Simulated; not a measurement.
# Electron–phonon scattering in ErTe3 (Cmcm)

How good a conductor is ErTe3 (Cmcm) when only phonons scatter, and how much computing does the answer need?

Calculated with an electronic-structure code; DFT PBEsol, scalar-relativistic, plane waves, PAW, the trivalent lanthanide norm-conserving with 4f in the core; PAW set nc+soft_1.

## 1. Set-up

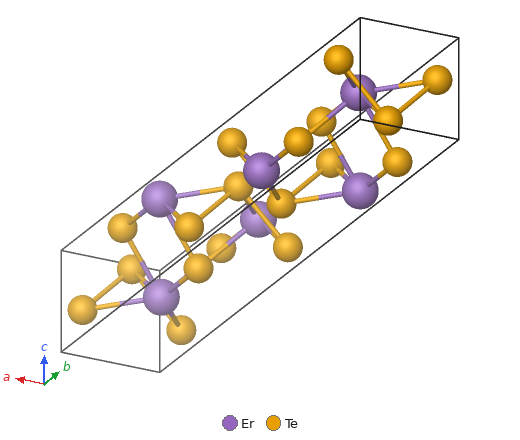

Start, viewed from a free direction; erbium purple, tellurium orange. This picture shows the conventional cell, with its axes. Some periodic images of atoms are drawn too.

## 2. Relaxation

The structure is brought to rest under this functional.

input.yaml reads:

```yaml
crystal:
  lattice:
    - [2.1386, -12.6375, 0.0]
    - [2.1386, 12.6375, 0.0]
    - [0.0, 0.0, 4.2787]
  atoms:
    - { symbol: Er, position: [0.6702, 0.3298, 0.75] }
    - { symbol: Er, position: [0.3298, 0.6702, 0.25] }
    - { symbol: Te, position: [0.79434, 0.20566, 0.75] }
    - { symbol: Te, position: [0.20566, 0.79434, 0.25] }
    - { symbol: Te, position: [0.07197, 0.92803, 0.75] }
    - { symbol: Te, position: [0.92803, 0.07197, 0.25] }
    - { symbol: Te, position: [0.57184, 0.42816, 0.25] }
    - { symbol: Te, position: [0.42816, 0.57184, 0.75] }
kpoints:
  mp_grid: { grid: [6, 6, 6] }
hamiltonian:
  xc: pbesol
  pseudopotentials:
    kind: paw
    paw:
      Er: "pseudopotentials/pbe/nc/lanthanide_3plus/Er.nc.paw"
      folder: soft_1
    xc_functional: pbe
scf:
  occupations: { method: gaussian, width: 0.1 }
output:
  forces: true
  stress: true
  eigenvalues: true
relax:
  adjacent_minimum: "off"
  f_tol: 0.005
  max_steps: 80
  cell: { stress_tol: 0.05 }
```

Started as:

```sh
$ dft run input.yaml --threads 8 --pin off --max-ram 20480MiB --backend cpu --events-out ev --progress --plain --runs-dir out
```

Numbers of over 12 decimals in the logs are rounded to 6 here.

The program printed:

```text
basis.fft_grid_basis auto: the FFT boxes are laid along the combinations [[1, 1, 0], [0, 1, 0], [0, 0, 1]] of the cell's own vectors, 4.277, 12.817 and 4.279 Å long. The dense box has 40×120×40 points. Along the cell's own vectors, as sized, it would have 120×120×40, 3.00 times as many. Of the 8 symmetry operations that the crystal satisfies within crystal.symmetry.tolerance (time reversal apart; of a slab, those tha [...]
Er: read from a norm-conserving record beside PAW files; such a site has no one-centre terms, and under a hybrid no exact exchange with its core (scaled_semilocal), whatever hamiltonian.pseudopotentials.frozen_core_exchange says
Engine: dft, aarch64-unknown-linux-gnu
Pseudopotentials: kind: paw
Pseudopotential: Er, nc, valence charge 11, recommended cutoff 761.918815 eV (normal), <dir>
Pseudopotential: Te, paw, valence charge 16, recommended cutoff 420 eV (normal), soft_1/Te.paw
Functional definition: PBEsol
  exchange = pbesol_x
  correlation = pbesol_c
Crystal: 8 atoms, lattice volume = 231.277 Å³
Basis set: ecut = 761.918815 eV, 11123 PW (Γ), FFT grids on a1+a2, a2, a3, exchange–correlation on 80×240×80 points (8 copies of the dense FFT grid, shifted against one another)
Bands: 71, of which v1, the nominal top of the filled ones, is band 59 counted from 1 (58 counted from 0)
Symmetry: 8 space group operations
Space group: Cmcm (ITA 63), of the structure as read, at distance tolerance 6.1e-5 Å
k-points: 52 of 216
Non-local potential: Er, projectors of the file, l = 0: 2, l = 1: 2, l = 2: 2, l = 3: 1
Non-local potential: Te, projectors of the file, l = 0: 2, l = 1: 2, l = 2: 2, l = 3: 1
PAW form: soft (Blöchl's): semilocal exchange-correlation on the pseudo side does not see the compensation charge
PAW frozen core: Te, regenerated for the run's functional, and the local potential with it (the file was generated under x = pbe(κ = 0.804, μ = 0.219515), c = pbe(β = 0.066725))
PAW one-centre angular grid: Te, 590 points (default); XC on 64 Gauss nodes
Initial density: superposition of atomic densities (chi_scale 0.1, normalization cell, long waves 21 % of neutral atoms (reshape's long-wave potential 1.21 eV rms, cloud 3.27 Å wide))
Initial wavefunctions: pseudopotential atomic-orbital guess
Functional: x = pbesol(κ = 0.804, μ = 0.123457), c = pbesol(β = 0.046)
SCF iter   1: F=—  HF=-43877.808024 eV  |F-HF|=—  |Δ(HF+E_count)|=         —  Δρ=6.29e-2  dr2=1.50e2  ethr=3.10e-3  ⟨swp⟩=7.1  Hψ=15606  notcnv=0
preconditioner: auto → Kerker (q_TF=auto, 2.439 Å⁻¹)  [metal: Δε(μ)=0.005 eV  Ē_g=7.042 eV  σ=0.100 eV  W_gap=0.03  n_scr=62 (ndim 8)  ℏωp=15.8 eV  f_vac=0.000  D(μ)=4.38/eV (n_scr^D=24)]
SCF iter   2: F=—  HF=-43871.307465 eV  |F-HF|=—  |Δ(HF+E_count)|=    6.50e0  Δρ=2.48e-2  dr2=3.45e1  ethr=3.10e-3  ⟨swp⟩=4.6  Hψ=7311  notcnv=0  defer=152
SCF iter   3: F=—  HF=-43869.257593 eV  |F-HF|=—  |Δ(HF+E_count)|=    2.05e0  Δρ=1.27e-2  dr2=1.10e1  ethr=3.10e-3  ⟨swp⟩=3.6  Hψ=5381  notcnv=0  defer=193
SCF iter   4: F=—  HF=-43868.118113 eV  |F-HF|=—  |Δ(HF+E_count)|=    1.14e0  Δρ=6.79e-3  dr2=1.07e0  ethr=3.10e-3  ⟨swp⟩=4.0  Hψ=6230  notcnv=0  defer=230
SCF iter   5: F=—  HF=-43867.987549 eV  |F-HF|=—  |Δ(HF+E_count)|=   1.31e-1  Δρ=3.03e-3  dr2=1.15e-1  ethr=9.09e-4  ⟨swp⟩=3.3  Hψ=4903  notcnv=0  defer=247
SCF iter   6: F=—  HF=-43867.975234 eV  |F-HF|=—  |Δ(HF+E_count)|=   1.23e-2  Δρ=1.13e-3  dr2=4.35e-2  ethr=9.72e-5  ⟨swp⟩=2.2  Hψ=4441  notcnv=0  defer=243
SCF iter   7: F=—  HF=-43867.970857 eV  |F-HF|=—  |Δ(HF+E_count)|=   4.38e-3  Δρ=5.42e-4  dr2=4.33e-3  ethr=3.68e-5  ⟨swp⟩=1.9  Hψ=3699  notcnv=0  defer=243
SCF iter   8: F=—  HF=-43867.970290 eV  |F-HF|=—  |Δ(HF+E_count)|=   5.67e-4  Δρ=1.45e-4  dr2=2.18e-4  ethr=3.67e-6  ⟨swp⟩=2.1  Hψ=4926  notcnv=0  defer=243
SCF iter   9: F=—  HF=-43867.970265 eV  |F-HF|=—  |Δ(HF+E_count)|=   2.52e-5  Δρ=4.67e-5  dr2=3.61e-5  ethr=1.85e-7  ⟨swp⟩=2.7  Hψ=6221  notcnv=0  defer=243
SCF iter  10: F=—  HF=-43867.970187 eV  |F-HF|=—  |Δ(HF+E_count)|=   7.76e-5  Δρ=1.97e-5  dr2=3.87e-6  ethr=3.06e-8  ⟨swp⟩=2.0  Hψ=4172  notcnv=0  defer=243
SCF iter  11: F=—  HF=-43867.970187 eV  |F-HF|=—  |Δ(HF+E_count)|=   2.93e-7  Δρ=6.85e-6  dr2=4.94e-7  ethr=3.28e-9  ⟨swp⟩=2.0  Hψ=4210  notcnv=0  defer=243
SCF iter  12: F=-43867.970187 eV  HF=-43867.970187 eV  |F-HF|=2.79e-8  |Δ(HF+E_count)|=   6.58e-8  Δρ=3.22e-6  dr2=4.17e-8  ethr=8.47e-11  ⟨swp⟩=16.0  Hψ=21221  notcnv=0
SCF 1 converged in 12 iterations: F = -43867.970187 eV  dr2 = 4.17e-8
  greatest PAW one-centre occupation: 0.998 electrons in one spin orbital (limit 2), on the Te atom at site 5 (counted from 0), in its partial waves of l = 2
relax step   1: F+E_penalty+E_count = -43867.97018694 eV  Δ(F+E_penalty+E_count) = +0.000e0 eV  max|allowed force component| = 2.079e-1 eV/Å  Δτ_max = 0.0000 Å  P = -0.921 GPa  Ω = 231.277 Å³  (12 SCF iters, dr2 threshold 1.00e-7 eV, accepted)
Crystal: 8 atoms, lattice volume = 230.218 Å³
Basis set: ecut = 761.918815 eV, 11031 PW (Γ), FFT grids on a1+a2, a2, a3, exchange–correlation on 80×240×80 points (8 copies of the dense FFT grid, shifted against one another)
Initial density: handed on by an earlier stage of this run
Initial wavefunctions: those handed on with the density
iter 1 solved again at ethr=1.66e-4 eV; its pass at ethr=3.10e-3 eV (dr2=1.96e-1 eV) is discarded
SCF iter   1: F=—  HF=-43868.012974 eV  |F-HF|=—  |Δ(HF+E_count)|=         —  Δρ=7.00e-3  dr2=1.94e-1  ethr=1.66e-4  ⟨swp⟩=1.5  Hψ=19180  notcnv=0
preconditioner: auto → LDOS  [insulator: Δε(μ)=0.109 eV  Ē_g=8.064 eV  σ=0.100 eV  W_gap=0.55  n_scr=62 (ndim 8)  ℏωp=15.9 eV  f_vac=0.018  D(μ)=1.49/eV (n_scr^D=4)  ε∞_Penn≈4.9  β→1.0]
SCF iter   2: F=—  HF=-43868.071258 eV  |F-HF|=—  |Δ(HF+E_count)|=   5.83e-2  Δρ=8.17e-3  dr2=4.97e-1  ethr=1.64e-4  ⟨swp⟩=3.4  Hψ=8640  notcnv=0  defer=1  recentre
SCF iter   3: F=—  HF=-43867.965197 eV  |F-HF|=—  |Δ(HF+E_count)|=   1.06e-1  Δρ=1.60e-3  dr2=2.49e-2  ethr=1.64e-4  ⟨swp⟩=3.2  Hψ=8207  notcnv=0  defer=4
SCF iter   4: F=—  HF=-43867.961350 eV  |F-HF|=—  |Δ(HF+E_count)|=   3.85e-3  Δρ=5.28e-4  dr2=4.10e-4  ethr=2.11e-5  ⟨swp⟩=3.0  Hψ=7110  notcnv=0  defer=6
SCF iter   5: F=—  HF=-43867.961357 eV  |F-HF|=—  |Δ(HF+E_count)|=   6.56e-6  Δρ=9.30e-5  dr2=3.37e-5  ethr=3.48e-7  ⟨swp⟩=2.1  Hψ=4507  notcnv=0  defer=6
SCF iter   6: F=—  HF=-43867.961351 eV  |F-HF|=—  |Δ(HF+E_count)|=   5.96e-6  Δρ=2.29e-5  dr2=2.01e-6  ethr=2.86e-8  ⟨swp⟩=2.0  Hψ=5522  notcnv=0  defer=6
[...]
preconditioner: auto → Kerker (q_TF=auto, 2.442 Å⁻¹)  [metal: Δε(μ)=0.074 eV  Ē_g=8.043 eV  σ=0.100 eV  W_gap=0.40  n_scr=62 (ndim 8)  ℏωp=15.9 eV  f_vac=0.000  D(μ)=2.01/eV (n_scr^D=4)]
SCF iter   3: F=—  HF=-43867.996844 eV  |F-HF|=—  |Δ(HF+E_count)|=   1.86e-3  Δρ=1.02e-3  dr2=6.32e-3  ethr=1.33e-5  ⟨swp⟩=2.3  Hψ=6687  notcnv=0
SCF iter   4: F=—  HF=-43867.996506 eV  |F-HF|=—  |Δ(HF+E_count)|=   3.38e-4  Δρ=4.73e-4  dr2=1.49e-3  ethr=5.36e-6  ⟨swp⟩=1.0  Hψ=3692  notcnv=0
SCF iter   5: F=—  HF=-43867.996319 eV  |F-HF|=—  |Δ(HF+E_count)|=   1.87e-4  Δρ=1.23e-4  dr2=1.04e-4  ethr=1.26e-6  ⟨swp⟩=2.2  Hψ=5138  notcnv=0
SCF iter   6: F=—  HF=-43867.996300 eV  |F-HF|=—  |Δ(HF+E_count)|=   1.96e-5  Δρ=3.53e-5  dr2=1.04e-5  ethr=8.85e-8  ⟨swp⟩=3.0  Hψ=6769  notcnv=0
SCF iter   7: F=—  HF=-43867.996226 eV  |F-HF|=—  |Δ(HF+E_count)|=   7.31e-5  Δρ=1.21e-5  dr2=5.54e-7  ethr=8.80e-9  ⟨swp⟩=2.0  Hψ=4151  notcnv=0
SCF iter   8: F=—  HF=-43867.996226 eV  |F-HF|=—  |Δ(HF+E_count)|=   2.30e-8  Δρ=3.60e-6  dr2=4.70e-8  ethr=4.70e-10  ⟨swp⟩=2.0  Hψ=4880  notcnv=0
SCF iter   9: F=—  HF=-43867.996226 eV  |F-HF|=—  |Δ(HF+E_count)|=   1.16e-9  Δρ=1.05e-6  dr2=4.76e-9  ethr=3.98e-11  ⟨swp⟩=2.9  Hψ=6969  notcnv=0
SCF iter  10: F=—  HF=-43867.996226 eV  |F-HF|=—  |Δ(HF+E_count)|=  9.46e-11  Δρ=5.16e-7  dr2=7.70e-10  ethr=4.03e-12  ⟨swp⟩=2.0  Hψ=6662  notcnv=0
SCF iter  11: F=-43867.996226 eV  HF=-43867.996226 eV  |F-HF|=2.18e-11  |Δ(HF+E_count)|=  1.38e-10  Δρ=1.22e-7  dr2=5.01e-11  ethr=1.00e-12  ⟨swp⟩=5.3  Hψ=17353  notcnv=0
SCF 3 converged in 11 iterations: F = -43867.996226 eV  dr2 = 5.01e-11
relax step   3: F+E_penalty+E_count = -43867.99622642 eV  Δ(F+E_penalty+E_count) = -2.604e-2 eV  max|allowed force component| = 2.268e-2 eV/Å  Δτ_max = 0.0530 Å  P = +0.007 GPa  Ω = 229.497 Å³  energy of the carried Pulay correction = +5.307e-5 eV  (11 SCF iters, accepted)
[...]
relax step   4: F+E_penalty+E_count = -43867.99674612 eV  Δ(F+E_penalty+E_count) = -5.197e-4 eV  max|allowed force component| = 5.354e-3 eV/Å  Δτ_max = 0.0063 Å  P = +0.010 GPa  Ω = 229.181 Å³  energy of the carried Pulay correction = +6.251e-5 eV  (6 SCF iters, dr2 threshold 6.68e-8 eV, accepted)
[...]
relax step   5: F+E_penalty+E_count = -43867.99676536 eV  Δ(F+E_penalty+E_count) = -1.923e-5 eV  max|allowed force component| = 1.383e-3 eV/Å  Δτ_max = 0.0025 Å  P = +0.004 GPa  Ω = 229.127 Å³  energy of the carried Pulay correction = +6.415e-5 eV  (7 SCF iters, dr2 threshold 1.79e-9 eV, accepted)
Initial wavefunctions: pseudopotential atomic-orbital guess (no wavefunctions were taken with the density)
iter 1 solved again at ethr=1.27e-7 eV; its pass at ethr=3.10e-3 eV (dr2=1.50e-4 eV) is discarded
SCF iter   1: F=—  HF=-43867.996781 eV  |F-HF|=—  |Δ(HF+E_count)|=         —  Δρ=4.42e-6  dr2=5.13e-9  ethr=1.27e-7  ⟨swp⟩=3.8  Hψ=26589  notcnv=0
eigensolver tolerance schedule: the retry pair's looser diagonalisation over-reported the residual by 29137.29 of it (diagonalisation noise at an unbounded share of the residual, at the tolerance the schedule requests for it); recorded, not acted on — ethr = c·dr2/N_el stays at c = 1.0e-1
preconditioner: auto → Kerker (q_TF=auto, 2.443 Å⁻¹)  [metal: Δε(μ)=0.097 eV  Ē_g=8.028 eV  σ=0.100 eV  W_gap=0.49  n_scr=62 (ndim 8)  ℏωp=15.9 eV  f_vac=0.000  D(μ)=1.97/eV (n_scr^D=4)]
SCF iter   2: F=—  HF=-43867.996706 eV  |F-HF|=—  |Δ(HF+E_count)|=   7.54e-5  Δρ=2.30e-6  dr2=2.21e-9  ethr=4.35e-12  ⟨swp⟩=4.0  Hψ=10216  notcnv=0
SCF iter   3: F=—  HF=-43867.996706 eV  |F-HF|=—  |Δ(HF+E_count)|=   2.71e-9  Δρ=9.89e-7  dr2=9.81e-10  ethr=1.87e-12  ⟨swp⟩=1.0  Hψ=3692  notcnv=0
SCF iter   4: F=—  HF=-43867.996706 eV  |F-HF|=—  |Δ(HF+E_count)|=  5.68e-10  Δρ=1.14e-7  dr2=2.81e-10  ethr=1.00e-12  ⟨swp⟩=1.0  Hψ=3693  notcnv=0
SCF iter   5: F=-43867.996706 eV  HF=-43867.996706 eV  |F-HF|=3.64e-11  |Δ(HF+E_count)|=  1.46e-11  Δρ=4.44e-8  dr2=2.52e-11  ethr=1.00e-12  ⟨swp⟩=6.2  Hψ=15241  notcnv=0
SCF 6 converged in 5 iterations: F = -43867.996706 eV  dr2 = 2.52e-11
relax step   6: F+E_penalty+E_count = -43867.99670579 eV  Δ(F+E_penalty+E_count) = +5.956e-5 eV  max|allowed force component| = 1.377e-3 eV/Å  Δτ_max = 0.0000 Å  P = +0.003 GPa  Ω = 229.127 Å³  stress off target by 5.86e-3 GPa  SCF on the basis re-selected at this cell (its energy is not comparable with the rows above)  (5 SCF iters)
basis re-selected at this cell: Δ(F+E_penalty+E_count) = +5.956e-5 eV, ΔP = -0.001 GPa vs the last step (what re-selecting the basis moved, of the pressure what is left beyond the Pulay correction that the steps carried, after the strain that the cell walked since its last selection, with what the two solves' SCF thresholds leave and, on support functions, any second-order correction that the steps lacked; it is no m [...]
SCF converged after 5 iterations
Free energy (F): -43867.996706 eV
Harris-Foulkes:  -43867.996706 eV  (|F-HF|=3.64e-11)
Internal energy: -43867.986875 eV  (E = F + TS)
E sigma→0 (E₀):  -43867.991790 eV
Entropy (-TS):   -0.009831 eV (-1.229 meV/atom)
Fermi energy:    10.605845 eV
--- Per-component energies (eV) ---
  E_band       = -1646.918004
  E_kinetic    = 1646.099860
  E_local      = -10231.106449  (includes V_loc(G=0)·N_el)
  E_nonlocal   = 397.909876
  E_hartree    = 4975.435888
  E_xc         = -1355.591078
  E_vxc        = -1032.618772  (∫ρ·V_xc dr)
  E_paw        = -27561.701241  (= ΣΔE_a)
  E_vpaw       = -2378.074062  (= ΣTr[D̂ρ^β])
  E_aug_tail   = -0.000031  (compensation charges beyond the density's cutoff)
  E_ewald      = -11741.282568
  E_core_change = 2.248867  (= ΣΔE_core)
  E_smearing   = -0.009831  (= −TS)
  E_closure    = 0.000000  (closes the sum)
  Σ components = -43867.996706   (vs F -43867.996706, Δ=0.00e0)
--- Forces (eV/Å), atoms counted from 1 ---
  atom   1  Er     0.00000000    -0.00137668    -0.00000000
  atom   2  Er     0.00000000     0.00137668     0.00000000
  atom   3  Te     0.00000000    -0.00026429    -0.00000000
  atom   4  Te     0.00000000     0.00026429     0.00000000
  atom   5  Te     0.00000000    -0.00065340    -0.00000000
  atom   6  Te     0.00000000     0.00065340     0.00000000
  atom   7  Te     0.00000000     0.00005364    -0.00000000
  atom   8  Te     0.00000000    -0.00005364     0.00000000
  max |Σ_I F_I| component: 6.78e-21 eV/Å
--- Stress (GPa, compression-positive) ---
        0.002832       0.000000       0.000000
        0.000000       0.001176       0.000000
        0.000000       0.000000       0.005857
  P = ⅓ Tr σ = 0.0033 GPa (0.033 kbar)
--- Band table (eV; the first three rows and the last of 52) ---
  k-point 0: bands = [... 55 lower, 10.2180, 10.5337, 10.5390, 12.1240, 12.6319, 12.7860, 12.9714, 13.0200, ... 8 higher]
  k-point 1: bands = [... 55 lower, 10.0367, 10.2969, 10.4408, 12.0407, 12.1573, 12.1706, 12.4084, 12.4154, ... 8 higher]
  k-point 2: bands = [... 55 lower, 9.2789, 9.9266, 10.0782, 10.3218, 10.5127, 10.9135, 11.0408, 12.9796, ... 8 higher]
  k-point 51: bands = [... 55 lower, 8.9040, 9.3889, 9.3889, 9.5722, 9.5722, 10.3895, 10.3895, 13.4963, ... 8 higher]
--- Relaxed structure (5 steps of the walk, 4 accepted, 1 SCFs on fresh bases) ---
  F+E_penalty+E_count = -43867.99670579 eV   max|allowed force component| = 1.377e-3 eV/Å   (the final SCF, on the basis selected at the relaxed cell)
  cell:  # Å, volume = 229.1270 Å³
    - [2.131746, -12.592629, 0.0]
    - [2.131746, 12.592629, 0.0]
    - [0.0, 0.0, 4.267704]
  atoms:
    - { symbol: Er, position: [0.669690, 0.330310, 0.75] }
    - { symbol: Er, position: [0.330310, 0.669690, 0.25] }
    - { symbol: Te, position: [0.793626, 0.206374, 0.75] }
    - { symbol: Te, position: [0.206374, 0.793626, 0.25] }
    - { symbol: Te, position: [0.073892, 0.926108, 0.75] }
    - { symbol: Te, position: [0.926108, 0.073892, 0.25] }
    - { symbol: Te, position: [0.573682, 0.426318, 0.25] }
    - { symbol: Te, position: [0.426318, 0.573682, 0.75] }
```

Wall time 2 min (8 threads of Arm Neoverse V1, shared host); peak memory 2.6 GiB; 16 min of CPU time.

The files freeze the 4f shell of Er into the core, so its moment is left out.

The steps of the relaxation:

| step | energy less that of the first step (eV) | largest force component (eV/Å) | pressure (GPa) | volume (Å³) |
| --- | --- | --- | --- | --- |
| 1 | 0.0000 | 0.2079 | -0.92 | 231.28 |
| 2 | 0.0088 | 0.2117 | 0.99 | 230.22 |
| 3 | -0.0260 | 0.0227 | 0.01 | 229.50 |
| 4 | -0.0266 | 0.0054 | 0.01 | 229.18 |
| 5 | -0.0266 | 0.0014 | 0.00 | 229.13 |
| 6* | -0.0265 | 0.0014 | 0.00 | 229.13 |

Relaxation steps marked * repeat the geometry before them on a plane-wave basis chosen anew for their cell, so energy and pressure can jump there. Relaxation step 2 was tried and not accepted.

The run keeps the 8 symmetry operations that it works with, so distortions that break them were not tested.

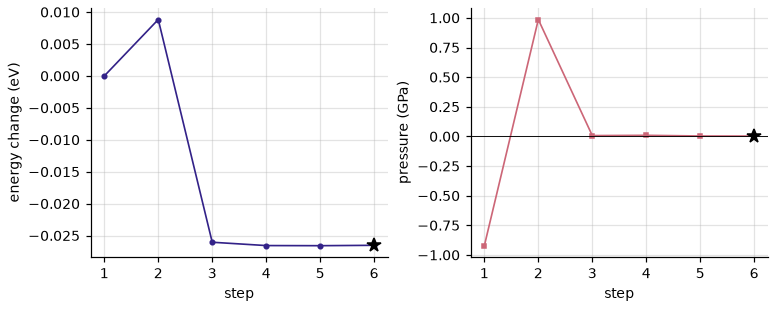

Energy and pressure along the relaxation. Stars mark steps on a basis chosen anew.

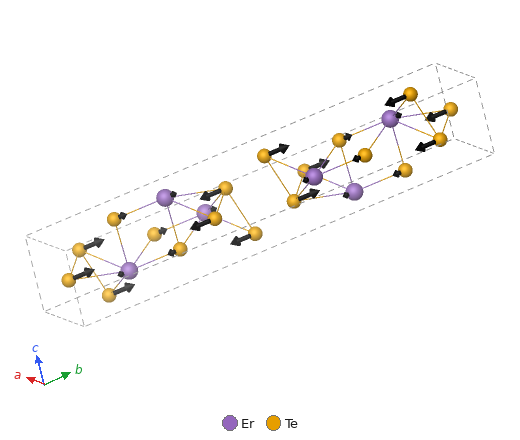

Displacements in the relaxation, exaggerated, measured against the changing cell; the longest in the cell stands for 0.05 Å. Some periodic images of atoms are drawn too.

| conventional cell, symmetrised | before | after | change |
| --- | --- | --- | --- |
| a (Å) | 4.277 | 4.263 | -0.3 % |
| b (Å) | 25.275 | 25.185 | -0.4 % |
| c (Å) | 4.279 | 4.268 | -0.3 % |
| volume (Å³/atom) | 28.91 | 28.64 | -0.9 % |

The atoms that moved most (Å, as changes of fractional coordinates times the final cell):

| atom | dx | dy | dz | length |
| --- | --- | --- | --- | --- |
| Te6 | 0.000 | 0.048 | 0.000 | 0.048 |
| Te5 | 0.000 | -0.048 | 0.000 | 0.048 |
| Te7 | 0.000 | -0.046 | 0.000 | 0.046 |
| Te8 | 0.000 | 0.046 | 0.000 | 0.046 |
| Te3 | 0.000 | 0.018 | 0.000 | 0.018 |
| Te4 | 0.000 | -0.018 | 0.000 | 0.018 |
| Er1 | 0.000 | 0.013 | 0.000 | 0.013 |
| Er2 | 0.000 | -0.013 | 0.000 | 0.013 |

Final coordinates:

```cif
data_structure
_symmetry_space_group_name_H-M 'P 1'
_symmetry_Int_Tables_number 1
_cell_length_a 12.7718
_cell_length_b 12.7718
_cell_length_c 4.2677
_cell_angle_alpha 90.000
_cell_angle_beta 90.000
_cell_angle_gamma 160.784
_cell_volume 229.13
loop_
_atom_site_label
_atom_site_type_symbol
_atom_site_fract_x
_atom_site_fract_y
_atom_site_fract_z
_atom_site_occupancy
Er1 Er 0.66969 0.33031 0.75000 1
Er2 Er 0.33031 0.66969 0.25000 1
Te3 Te 0.79363 0.20637 0.75000 1
Te4 Te 0.20637 0.79363 0.25000 1
Te5 Te 0.07389 0.92611 0.75000 1
Te6 Te 0.92611 0.07389 0.25000 1
Te7 Te 0.57368 0.42632 0.25000 1
Te8 Te 0.42632 0.57368 0.75000 1
```

This step gave:

```yaml
pressure: 0.003288 GPa
volume_per_atom: 28.64 Å³/atom
metallic_on_mesh: yes
gap_on_the_k_mesh: 0 eV
```

The largest force is now 0.0014 eV/Å and the largest stress component 0.0059 GPa.

## 3. Tight relaxation

Phonons are second derivatives about the minimum, so the remaining forces must be small: the thresholds are tightened.

input.yaml, the sections that differ from step 2:

```yaml
crystal:
  lattice:
    - [2.1317461982, -12.5926288378, 0.0]
    - [2.1317461982, 12.5926288378, 0.0]
    - [0.0, 0.0, 4.267704375]
  atoms:
    - { symbol: Er, position: [0.6696902169, 0.3303097831, 0.75] }
    - { symbol: Er, position: [0.3303097831, 0.6696902169, 0.25] }
    - { symbol: Te, position: [0.793626244, 0.206373756, 0.75] }
    - { symbol: Te, position: [0.206373756, 0.793626244, 0.25] }
    - { symbol: Te, position: [0.0738921322, 0.9261078678, 0.75] }
    - { symbol: Te, position: [0.9261078678, 0.0738921322, 0.25] }
    - { symbol: Te, position: [0.5736821962, 0.4263178038, 0.25] }
    - { symbol: Te, position: [0.4263178038, 0.5736821962, 0.75] }
scf:
  occupations: { method: methfessel_paxton, width: 0.2 }
relax:
  adjacent_minimum: "off"
  f_tol: 0.001
  max_steps: 60
  cell: { stress_tol: 0.01 }
# kpoints, hamiltonian, output: as in step 2
```

The program printed:

```text
[the first part of the log is left out]
  atom   2  Er     0.00000000     0.00044049     0.00000000
  atom   3  Te    -0.00000000     0.00039705     0.00000000
  atom   4  Te     0.00000000    -0.00039705     0.00000000
  atom   5  Te     0.00000000    -0.00005823     0.00000000
  atom   6  Te     0.00000000     0.00005823     0.00000000
  atom   7  Te     0.00000000    -0.00002921     0.00000000
  atom   8  Te     0.00000000     0.00002921     0.00000000
  max |Σ_I F_I| component: 1.56e-19 eV/Å
--- Stress (GPa, compression-positive) ---
[...]
cell:  # Å, volume = 229.0571 Å³
    - [2.131429, -12.592135, 0]
    - [2.131429, 12.592135, 0]
    - [0, 0, 4.267206]
  atoms:
    - { symbol: Er, position: [0.669675, 0.330325, 0.750000] }
    - { symbol: Er, position: [0.330325, 0.669675, 0.25] }
    - { symbol: Te, position: [0.793574, 0.206426, 0.750000] }
    - { symbol: Te, position: [0.206426, 0.793574, 0.25] }
    - { symbol: Te, position: [0.073814, 0.926186, 0.750000] }
    - { symbol: Te, position: [0.926186, 0.073814, 0.25] }
    - { symbol: Te, position: [0.573606, 0.426394, 0.25] }
    - { symbol: Te, position: [0.426394, 0.573606, 0.750000] }
[key lines of the parts left out:]
P = ⅓ Tr σ = -0.0008 GPa (-0.008 kbar)
```

The job ended after 84 s (8 threads; peak memory 2.6 GiB; 11 min of CPU time).

Little changed from the start: no atom moved by 0.005 Å and no cell edge by 0.1 %.

Numbers from this step:

* pressure: -7.55e-4 GPa
* volume per atom: 28.63 Å³/atom

The largest force is now 4.4e-4 eV/Å and the largest stress component 0.0035 GPa, small enough for phonons.

[end of part 1 of 3]

[Logs are printed without paths, hosts, clocks, repeated set-up lines and the standing remarks that a program may print on its own settings, such as how far it seeks lower states.]

[Hosts, paths, dates, database ids (printed as entryN), source tags and the programs' standing remarks are cut or masked in the printed files.]
